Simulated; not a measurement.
# How the atoms sit in LiC₆

LiC₆ (space group P6/mmm, No. 191), with a = 4.306 Å and c = 3.669 Å. This is the relaxed structure, by r²SCAN.

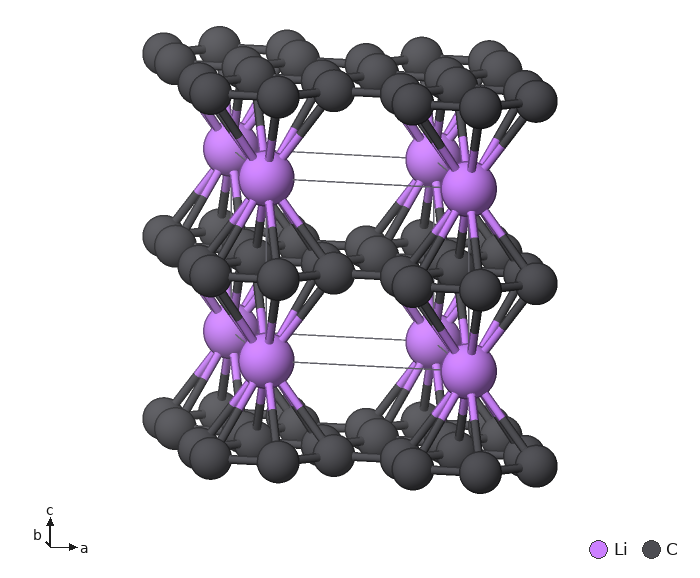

The frame is the conventional cell. Atoms beyond the cell are drawn where they complete the neighbours of those inside.

Each Li has twelve C neighbours, 2.33 Å away. Each C is bound to three C and two Li. Taken together, the bonds run through the whole crystal in three dimensions.

With 1 formula unit in a cell of 58.9 Å³ the density is 2.23 g/cm³. The run says nothing on whether this crystal structure is the stable one.

The run (cell relaxation, r2SCAN, LiC6, 7 atoms, k-mesh 10×10×11, cutoff 500 eV) took 12 s on 4 threads of Arm Neoverse V1, shared host.
